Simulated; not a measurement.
# N_F in CaF₂: formation energy and charge states

N on an F site (N_F) in CaF₂ (Fm3̄m), in a supercell of 81 atoms. The total energies were computed with PBEsol. Formation energies are given with chemical potentials of the pure elements. For F that is the F-rich limit. Other conditions shift all charge states alike, by an amount that depends on the compounds of N too. Each straight piece belongs to one charge state, whose charge is the slope; dots mark the transition levels.

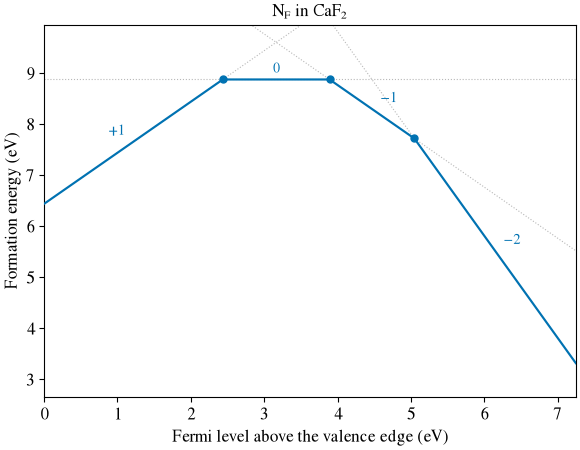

As the Fermi level rises through the gap, the lowest state goes +1 → 0 → −1 → −2. The transition levels are ε(+1/0) = 2.44 eV, ε(0/−1) = 3.89 eV and ε(−1/−2) = 5.05 eV, counted from the valence edge.

| charge state | formation energy at the valence edge (eV) | at the conduction edge (eV) |
| --- | --- | --- |
| +1 | 6.44 | 13.68 |
| 0 | 8.87 | 8.87 |
| −1 | 12.76 | 5.52 |
| −2 | 17.81 | 3.32 |

Charge states from +1 to −2 were run. Charged states carry corrections for the periodic images and the potential's zero, of up to 0.88 eV. The gap of 7.25 eV is that of PBEsol, which is as a rule too small; with a hybrid functional levels can move by an eV or more too. N is taken from the pure element. If one of its compounds is more stable under these conditions, the defect costs more, by the same amount in every charge state.

Measured cost of this study's runs, whether or not they are used above, all on 4 threads of Arm Neoverse V1, shared host:

| run | level | formula | atoms | charge | k-mesh | cutoff | runs | wall time |
| --- | --- | --- | --- | --- | --- | --- | --- | --- |
| relaxation of atoms | PBEsol | Ca27NF53 | 81 | -2 | 1×1×1 | 420 eV | 1 | 2 min |
| relaxation of atoms | PBEsol, spin-polarised | Ca27NF53 | 81 | -1 | 1×1×1 | 420 eV | 1 | 6.9 min |
| relaxation of atoms | PBEsol | Ca27NF53 | 81 | 0 | 1×1×1 | 420 eV | 1 | 2.6 min |
| relaxation of atoms | PBEsol, spin-polarised | Ca27NF53 | 81 | 0 | 1×1×1 | 420 eV | 1 | 7.1 min |
| relaxation of atoms | PBEsol, spin-polarised | Ca27NF53 | 81 | +1 | 1×1×1 | 420 eV | 2 | 3.9 to 25 min each |
| relaxation of atoms | PBEsol | CaF2 | 81 | 0 | 1×1×1 | 420 eV | 1 | 26 s |
| SCF and bands | PBEsol | CaF2 | 3 | 0 | 9×9×9 | 420 eV | 2 | 1 s each |
| SCF, from a saved state | PBEsol | Ca27NF53 | 81 | -2 | 2×2×2 | 420 eV | 1 | 1.9 min |
| SCF, from a saved state | PBEsol | Ca27NF53 | 81 | 0 | 2×2×2 | 420 eV | 4 | 4.2 to 15 min each |
| SCF and fields at the nuclei, from a saved state | PBEsol, spin-polarised | Ca27NF53 | 81 | -1 | 2×2×2 | 420 eV | 1 | 6.3 min |
| SCF and fields at the nuclei, from a saved state | PBEsol, spin-polarised | Ca27NF53 | 81 | 0 | 2×2×2 | 420 eV | 1 | 6 min |
| SCF and fields at the nuclei, from a saved state | PBEsol, spin-polarised | Ca27NF53 | 81 | +1 | 2×2×2 | 420 eV | 2 | 5 to 5.1 min each |
| SCF | PBEsol | CaF2 | 81 | 0 | 2×2×2 | 420 eV | 1 | 45 s |
| place-levels (post-processing) | PBEsol | Ca27NF53 | 81 | 0 | – | – | 1 | 0.86 s |

Each time is that of one step. Some steps read the files of earlier runs, which need not all be listed here.
